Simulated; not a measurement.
# Bands by layer and vacuum level of the (110) face of WSi2 (12-atom slab), part 2 of 4

Aim: the bands that angle-resolved photoemission would see on the (110) face of WSi2 (12-atom slab), and the vacuum level. Spin–orbit coupling is left out of the bands unless a step names it.

DFT, PBE, plane-wave PAW, scalar-relativistic; PAW set soft_1.

So far, work function, upper face (eV): step 2 (relaxing the atoms) 4.32.

## Step 3: Layer-resolved bands, DOS and potential

This is the main run. States are solved along the surface zone's path and weighed by where they lie along the normal, since photoemission sees the top layers.

The input, input.yaml:

```yaml
crystal:
  lattice:
    - [4.5267083761, 0.0, 0.0]
    - [-2.2816823135, 3.930769225, 0.0]
    - [0.0, 0.0, 22.8174993201]
  atoms:
    - { symbol: Si, position: [0.3230189202, 0.6615094601, 0.6527525239] }
    - { symbol: Si, position: [0.6769810798, 0.3384905399, 0.6527525239] }
    - { symbol: W, position: [1.0, 1.0, 0.6442843955] }
    - { symbol: W, position: [1.0, 0.5, 0.549797301] }
    - { symbol: Si, position: [0.3306, 0.1653, 0.549797301] }
    - { symbol: Si, position: [0.6694, 0.8347, 0.549797301] }
    - { symbol: Si, position: [0.3306, 0.6653, 0.450202699] }
    - { symbol: W, position: [1.0, 1.0, 0.450202699] }
    - { symbol: Si, position: [0.6694, 0.3347, 0.450202699] }
    - { symbol: Si, position: [0.3230189202, 0.1615094601, 0.3472474761] }
    - { symbol: Si, position: [0.6769810798, 0.8384905399, 0.3472474761] }
    - { symbol: W, position: [1.0, 0.5, 0.3557156045] }
kpoints:
  mp_grid: { grid: [10, 10, 1] }
scf:
  occupations: { method: fermi_dirac, width: 0.05 }
  n_extra_bands: 11
hamiltonian:
  xc: pbe
  pseudopotentials: { kind: paw, paw: { folder: soft_1 } }
output:
  forces: true
  write_potential: true
  volumetric_format: []
  dos:
    projected: true
    de: 0.05
    e_range: [-30, 12]
    method: { smearing: { sigma: 0.15, scheme: gaussian } }
  eigenstates:
    kpoints:
      - [0.5, 0.0, 0.0]
      - [0.4375, 0.0, 0.0]
      - [0.375, 0.0, 0.0]
      - [0.3125, 0.0, 0.0]
      - [0.25, 0.0, 0.0]
      - [0.1875, 0.0, 0.0]
      # [... 22 more points ...]
      - [0.07142857, 0.07142857, 0.0]
      - [0.03571429, 0.03571429, 0.0]
    e_range: [-8.0, 4.0]
    unfold:
      supercell_matrix: [[1, 0, 0], [0, 1, 0], [0, 0, 1]]
      layers:
        axis: 3
        edges: [0.171943, 0.423236, 0.575888, 0.575988, 0.828056]
```

Run with:

```bash
$ dft run input.yaml --threads 4 --pin off --max-ram 14336MiB --backend cpu --events-out ev --progress --plain --runs-dir out
```

Numbers of over 12 decimals in the logs are rounded to 6 here.

Output:

```text
[...]
Crystal: 12 atoms, lattice volume = 406.002 Å³
Basis set: ecut = 420 eV, 7939 PW (Γ), exchange–correlation on 64×64×320 points (8 copies of the dense FFT grid, shifted against one another)
Bands: 55, of which v1, the nominal top of the filled ones, is band 44 counted from 1 (43 counted from 0)
Symmetry: 8 space group operations
[...]
k-points: 31 of 100
[...]
SCF iter   1: F=—  HF=-46632.422280 eV  |F-HF|=—  |Δ(HF+E_count)|=         —  Δρ=3.25e-2  dr2=1.88e1  ethr=3.10e-3  ⟨swp⟩=11.8  Hψ=10364  notcnv=0  defer=14
[...]
SCF iter  10: F=-46629.224303 eV  HF=-46629.224303 eV  |F-HF|=2.22e-8  |Δ(HF+E_count)|=   5.80e-7  Δρ=1.57e-6  dr2=1.56e-8  ethr=1.14e-10  ⟨swp⟩=29.9  Hψ=17923  notcnv=0
SCF 1 converged in 10 iterations: F = -46629.224303 eV  dr2 = 1.56e-8
[...]
NSCF: frozen V_eff on 30 k-points
WARN: The input density's exchange-correlation potential varies sharply where the density is thin. Do not read a vacuum level from v_tot or v_xc, or from such a field of the output density. On a cell that repeats whose density bears no net charge and no dipole along the vacuum's axis use v_es (v_loc + v_h of the components); under efield.dipole_correction with no amplitude use v_es + v_field, which holds any external [...]
SCF converged after 10 iterations
Free energy (F): -46629.224303 eV
[...]
Internal energy: -46629.174705 eV  (E = F + TS)
E sigma→0 (E₀):  -46629.199504 eV
Entropy (-TS):   -0.049598 eV (-4.133 meV/atom)
Fermi energy:    3.929567 eV
[...]
--- Forces (eV/Å), atoms counted from 1 ---
  atom   1  Si    -0.01083786    -0.00629102     0.00552064
  atom   2  Si     0.01083786     0.00629102     0.00552064
  atom   3  W      0.00000000     0.00000000    -0.01181144
  atom   4  W     -0.00000000     0.00000000    -0.20988438
  atom   5  Si     0.12696703     0.07370019     0.23934978
  atom   6  Si    -0.12696703    -0.07370019     0.23934978
  atom   7  Si     0.12696703     0.07370019    -0.23934978
  atom   8  W     -0.00000000     0.00000000     0.20988438
  atom   9  Si    -0.12696703    -0.07370019    -0.23934978
  atom  10  Si    -0.01083786    -0.00629102    -0.00552064
  atom  11  Si     0.01083786     0.00629102    -0.00552064
  atom  12  W      0.00000000     0.00000000     0.01181144
  max |Σ_I F_I| component: 5.20e-17 eV/Å
--- Band table (eV; the first three rows and the last of 31) ---
  k-point 0: bands = [... 40 lower, 2.8925, 4.1099, 4.1865, 4.2106, 4.3749, 4.5641, 4.5862, 4.6498, ... 7 higher]
  k-point 1: bands = [... 40 lower, 2.9971, 3.7562, 3.8667, 4.1419, 4.2086, 4.3667, 4.4149, 4.5684, ... 7 higher]
  k-point 2: bands = [... 40 lower, 3.0022, 3.1610, 3.5021, 3.8128, 3.9315, 4.1371, 4.2574, 4.6098, ... 7 higher]
  k-point 30: bands = [... 40 lower, 3.1658, 3.2960, 3.6306, 3.9536, 4.0199, 4.3087, 4.9387, 5.5388, ... 7 higher]
```

Wall time 60 s (4 threads of Intel Xeon at 2.50GHz (Skylake/Cascade Lake), shared host); peak memory 1.2 GiB; 3.8 min of CPU time.

This step gave:

| Item | Value |
| --- | --- |
| free energy | -46629.2243 eV |
| energy at zero smearing | -46629.1995 eV |
| smearing term TS | 0.04960 eV |
| Fermi energy | 3.930 eV |
| zero of energy | Fermi level |
| share of occupied states in no projected shell | 0.0178 of the occupied states in the window |
| DOS at the Fermi level | 6.072 states/eV/cell |
| work function, upper face | 4.335 eV |
| work function, lower face | 4.335 eV |

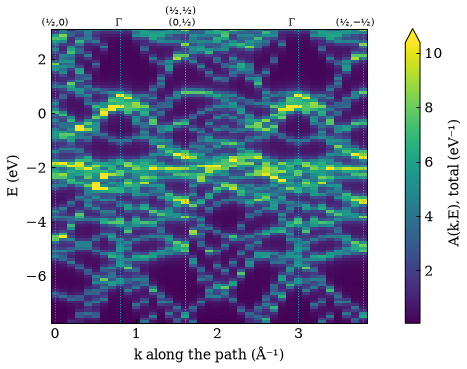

A(k,E), total over k along the path and E. Zero: Fermi level.

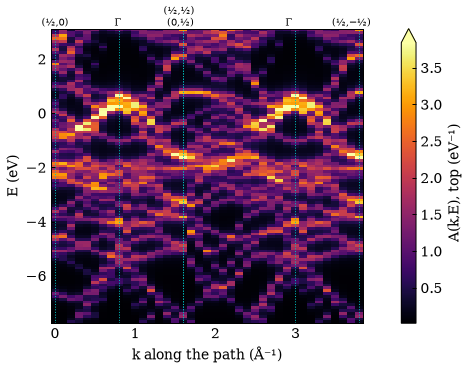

A(k,E), top over k along the path and E. Zero: Fermi level.

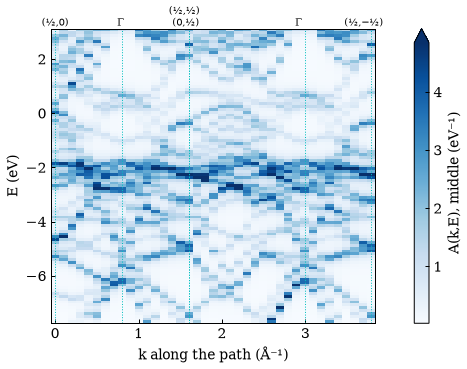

A(k,E), middle over k along the path and E. Zero: Fermi level.

Peaks of A(k,E) at the labelled points: for each region the eleven nearest the zero at most, each over 6 % of that point's highest, and the highest may be left out; weight and spread sum the levels within three half widths or 0.3 eV, so near peaks share levels. Peaks of the spectral function, the first 40 of 160 rows:

```
point  weight on  E (eV)  A (1/eV)  weight near the peak  rms spread of levels (eV)
(½,0)      total   -1.84     9.524                     3                      0.064
(½,0)      total   -1.42     4.775                     1                          0
(½,0)      total   -0.92     5.331                     3                      0.124
(½,0)      total   -0.76     6.199                     3                      0.124
(½,0)      total   -0.64     5.905                     3                      0.124
(½,0)      total    -0.3     4.948                     1                          0
(½,0)      total    0.06     7.459                     2                      0.033
(½,0)      total    0.38     4.738                     2                      0.144
(½,0)      total       1     4.308                     1                          0
(½,0)      total    1.62     5.423                     3                      0.095
(½,0)      total     1.8     8.423                     3                      0.095
(½,0)        top   -1.84     2.687                  0.86                      0.066
(½,0)        top   -1.42     1.614                 0.341                          0
(½,0)        top   -0.92      2.08                 1.203                      0.125
(½,0)        top   -0.76      2.41                 1.203                      0.125
(½,0)        top   -0.64     2.327                 1.203                      0.125
(½,0)        top    -0.3     1.221                 0.231                          0
(½,0)        top    0.08     1.833                 0.679                      0.145
(½,0)        top    0.38     0.987                 0.488                      0.141
(½,0)        top       1      1.35                 0.316                          0
(½,0)        top    1.62     1.541                 0.929                      0.091
(½,0)        top     1.8      2.75                 0.929                      0.091
(½,0)     middle   -1.84     4.166                 1.286                      0.061
(½,0)     middle   -1.42     1.552                 0.318                          0
(½,0)     middle   -0.92     1.173                 0.596                      0.122
(½,0)     middle   -0.76     1.382                 0.596                      0.122
(½,0)     middle   -0.64     1.255                 0.596                      0.122
(½,0)     middle    -0.3     2.514                  0.54                          0
(½,0)     middle    0.04     3.878                 1.038                      0.033
(½,0)     middle    0.38     2.775                  1.03                      0.142
(½,0)     middle       1     1.613                 0.369                          0
(½,0)     middle    1.62     2.348                 1.145                      0.098
(½,0)     middle     1.8     2.933                 1.145                      0.098
    Γ      total   -3.36     4.527                     1                          0
    Γ      total   -2.84     7.339                     3                       0.11
    Γ      total   -2.62     5.628                     3                       0.11
    Γ      total   -2.22     8.283                     3                      0.071
    Γ      total    -1.8     7.283                     2                      0.036
    Γ      total   -1.04     4.261                     1                          0
    Γ      total    0.26     10.84                     4                      0.097
```

The DOS has structure finer than the step of the table below, so its rows give means over 1 eV, whole bins alone (the curve runs from -15.0 to 2.77 eV). Peaks (eV: height): total -9.0: 4.34, -2.0: 14.4, -0.9: 7.33, -0.4: 8.4; W 5d -2.0: 7.17, -0.9: 4.46, -0.4: 5.48; Si 3p -5.2: 3.00, -2.0: 6.14, -0.9: 2.23, -0.5: 2.26; Si 3s -11.2: 1.19, -9.9: 1.52, -9.0: 2.33, -8.3: 1.93; W 6s -11.8: 0.420, -11.2: 0.395, -5.7: 0.368, 0.7: 0.341.

* holds the states left over by the projection beside any projected weight of its own. Table of DOS by E, zero at the Fermi level; means over each step; values in states/eV/cell:

```
E (eV)   total     W 5d   Si 3p   Si 3s    W 6s    W 6p*
   -14  2.0e-4        0  1.1e-5  1.1e-4  7.8e-5   6.2e-7
   -13   0.458  0.00253  0.0487   0.242   0.159  0.00255
   -12    1.06   0.0188   0.205   0.555   0.268   0.0143
   -11    1.69   0.0702   0.436   0.890   0.259   0.0320
   -10    2.44    0.216   0.675    1.26   0.243   0.0450
    -9    3.69    0.637   0.916    1.90   0.174   0.0629
    -8    3.08    0.635   0.946    1.36  0.0915   0.0470
    -7    2.52    0.613   0.852   0.938  0.0868   0.0299
    -6    3.18    0.756    1.64   0.477   0.263   0.0433
    -5    4.59     1.22    2.59   0.446   0.247   0.0810
    -4    4.87     1.58    2.39   0.540   0.238    0.117
    -3    7.25     3.59    2.73   0.502   0.232    0.195
    -2    11.8     6.17    4.71   0.464   0.124    0.379
    -1    5.80     3.54    1.77   0.199  0.0750    0.209
     0    6.45     3.89    1.74   0.360   0.159    0.309
     1    3.67     1.78   0.995   0.538   0.140    0.223
     2    4.36     1.87    1.51   0.600   0.109    0.269
```

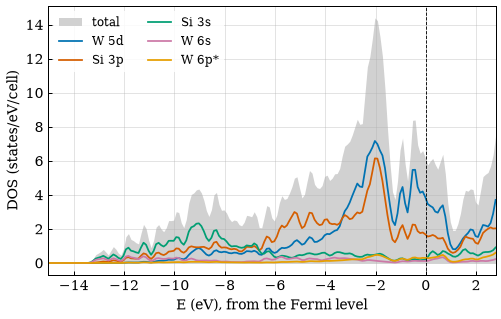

DOS, plotted against E.

Sums over each group's atoms; a table of it gives point samples, which can step over narrow peaks. DOS of the group against E, zero at the Fermi level; 7 of 16 lines; values in states/eV:

```
E (eV)  layer 1: W 5d  other layers: W 5d  layer 2: W 5d  layer 3: W 5d  layer 1: Si 3p  other layers: Si 3p  layer 2: Si 3p
   -14              0                   0              0              0               0                    0               0
   -12        0.00410             0.00410        0.00604        0.00604          0.0300               0.0300          0.0783
   -10         0.0452              0.0452         0.0663         0.0663           0.136                0.136           0.251
    -8          0.127               0.127          0.198          0.198           0.212                0.212           0.246
    -6          0.126               0.126          0.192          0.192           0.245                0.245           0.456
    -4          0.394               0.394          0.422          0.422           0.770                0.770           0.488
    -2           1.49                1.49           2.02           2.02            1.27                 1.27            1.72
     0           1.18                1.18          0.692          0.692           0.670                0.670           0.151
     2          0.351               0.351          0.451          0.451           0.349                0.349           0.248
```

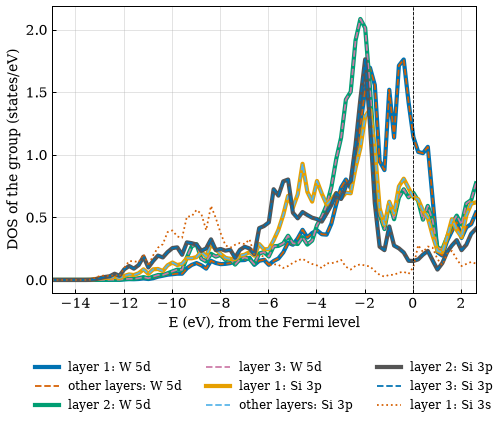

DOS of the group, plotted against E.

This run's widths, added to any smearing of the DOS itself: Gaussian 0.45 eV, Lorentzian 0.2 eV plus 0.08 an eV of depth. The intensity by binding energy, zero at the Fermi level; values in % of the maximum within 13 eV:

```
binding energy (eV)  21.2 eV  60 eV  100 eV  1486.7 eV  5414.7 eV
                  0     40.0   39.0    33.8       39.0       39.5
                  2     99.7   99.7    99.7       99.7       99.8
                  4     30.8   35.7    44.6       33.9       33.7
                  6     14.9   19.5    28.4       18.5       18.4
                  8     11.2   16.5    26.5       17.8       17.3
                 10     5.38   10.5    20.2       12.1       12.1
                 12        -   3.67    8.12       4.69       5.10
                 14        -  0.897    1.77       1.11       1.20
```

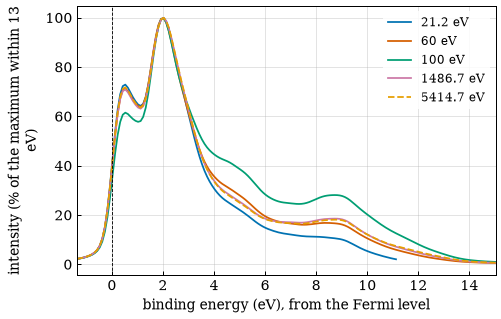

Intensity, plotted against binding energy.

Maxima picked by a test of local sharpness, so broad peaks and shoulders can be missing; peaks within 0.45 eV of a curve's cut are left out. Valence peaks, by row:

```
photon energy (eV)  binding energy (eV)  height (% of the maximum within 13 eV)  main shell  its share (%)
              21.2                    2                                     100        W 5d          97.69
              21.2                  0.5                                   72.99        W 5d          98.52
                60                    2                                     100        W 5d          82.21
                60                  0.5                                   71.39        W 5d          88.47
               100                    2                                     100        W 5d          53.09
               100                  0.5                                    61.5        W 5d          65.28
              1487                    2                                     100        W 5d           92.2
              1487                  0.5                                   70.99        W 5d          94.81
              5415                    2                                     100        W 5d          94.69
              5415                  0.5                                   71.88        W 5d          95.97
```

The planar mean, electrostatic potential oscillates, so the rows of the table below give means over windows of 1 Å about each position, cut where the curve ends. Its maxima inside the range that stand out by 2 % of the span (Å: eV): 9.1: -1.62, 11.4: -1.57, 13.7: -1.62. Its minima: 8.1: -16.1, 10.3: -16.6, 12.5: -16.6, 14.7: -16.1.

From the Fermi level. The planar mean, electrostatic potential by z; means over each step:

```
z (Å)  planar mean, electrostatic potential (eV)
    0                                       4.34
    1                                       4.34
    2                                       4.34
    3                                       4.33
    4                                       4.33
    5                                       4.29
    6                                       3.80
    7                                      -2.36
    8                                      -14.7
    9                                      -4.62
   10                                      -13.7
   11                                      -7.60
   12                                      -10.2
   13                                      -11.5
   14                                      -6.31
   15                                      -14.0
   16                                    -0.0247
   17                                       4.00
   18                                       4.31
   19                                       4.33
   20                                       4.34
   21                                       4.34
   22                                       4.34
```

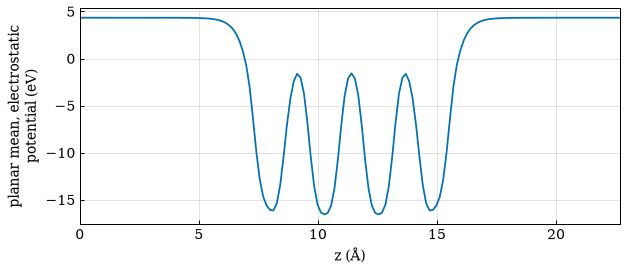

Planar mean, electrostatic potential against z.

Shapes are the site's partial DOS without matrix elements, which overweights lines from ligand s bands. Table of intensity by emission energy less the core level's binding energy, zero at the Fermi level; read off at these points; values in % of the unpolarised maximum:

```
emission energy less the core level's binding energy (eV)  Si K-beta  Si K-beta, E along x  Si K-beta, E along y  Si K-beta, E along z  Si L2,3  W L-beta5
                                                      -14       1.73                  1.81                  1.77                  1.61     5.53       8.55
                                                      -12       6.49                  6.66                  6.69                  6.11     32.9       13.5
                                                      -10       16.2                  17.5                  17.0                  14.1     73.9       22.4
                                                       -8       23.0                  29.8                  24.6                  14.5     78.4       34.7
                                                       -6       39.6                  46.4                  44.4                  27.9     33.7       52.3
                                                       -4       58.8                  52.2                  56.3                  67.9     34.2       79.9
                                                       -2       99.7                  92.6                  95.7                   111     30.9      100.0
                                                        0       26.7                  26.1                  27.5                  22.8     7.90       74.7
```

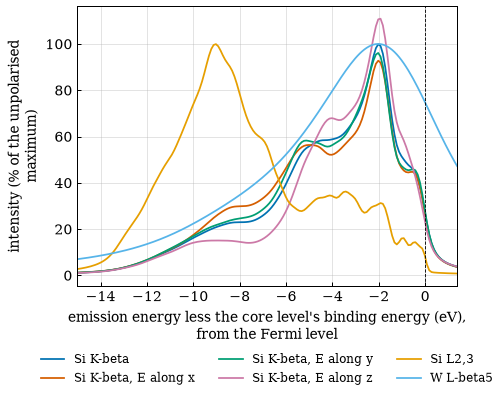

Intensity, plotted against emission energy less the core level's binding energy.

Broadened DOS, unweighted empty DOS against E, zero at the Fermi level; read off at these points:

```
E (eV)  broadened DOS, unweighted empty DOS (states/eV/cell)
 -0.93                                                7.4e-5
 -0.72                                               0.00282
 -0.53                                                0.0493
 -0.42                                                 0.156
 -0.23                                                 0.902
 -0.03                                                  2.69
  0.17                                                  4.65
  0.38                                                  5.57
  0.47                                                  5.64
  0.57                                                  5.48
  0.68                                                  5.11
  0.88                                                  3.88
  1.07                                                  2.84
  1.27                                                  2.80
  1.48                                                  3.44
  1.68                                                  3.95
  1.77                                                  4.04
  1.98                                                  4.10
  2.17                                                  4.44
```

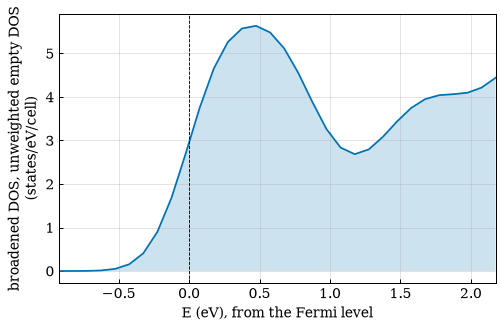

Broadened DOS, unweighted empty DOS, plotted against E.

The spectra weight each projected shell by its atomic cross section (Dirac–Hartree–Slater) and angular factor, for unpolarised light with the analyser at 45° from the beam. Broadening, on top of any smearing of the DOS itself: a Gaussian of 0.45 eV and a Lorentzian of 0.2 eV plus 0.08 times the binding energy (full widths), Fermi edge at 300 K. Each atom is damped by exp[−depth/(λ cos θ)], θ = 0° from the normal, λ from the universal curve. Curves are cut 10 eV under the photon energy, above any shell that the free atom's threshold puts out of reach, or at the lower edge of the window: 11.2 eV at 21.2 eV, 15.1 eV at 60 eV, 15.1 eV at 100 eV, 15.1 eV at 1486.7 eV and 15.1 eV at 5414.7 eV. A star in tables and legends marks shells that hold the states left over by the projection (1.8 % of the filled ones), a stand-in for orbitals that the files don't project on. Dipole terms alone, which is rough above 3 keV; no background, satellites or final-state effects.

Share of each shell in the spectrum's area (%), by photon energy:

```
shell  21.2 eV  60 eV  100 eV  1486.7 eV  5414.7 eV
Si 3s      0.7    8.2    18.8       12.3       11.3
Si 3p      2.4   17.8    40.0        5.0        1.5
 W 6s      0.1    0.2     0.6        1.5        3.6
 W 5d     96.6   73.6    40.4       80.9       82.9
```

Cross sections used, in Mb an electron:

```
shell  21.2 eV  60 eV  100 eV  1486.7 eV  5414.7 eV
Si 3s     0.13   0.15   0.076     5.3e-4     2.1e-5
Si 3p     0.15   0.13   0.070     8.8e-5     1.1e-6
 W 6s    0.033  0.014  0.0091     2.4e-4     2.6e-5
 W 5d      5.5   0.55   0.074     0.0015     6.4e-5
```

(Part 2 of 4 ends here.)

[Logs are printed without paths, hosts, clocks, repeated set-up lines and the standing remarks that a program may print on its own settings, such as how far it seeks lower states.]

[Hosts, paths, dates, database ids (printed as entryN), source tags and the programs' standing remarks are cut or masked in the printed files.]

[Maps of the electrostatic potential energy from the program leave out the sawtooth potential of an applied field or a dipole correction, so their vacuum need not be flat; work functions include it.]
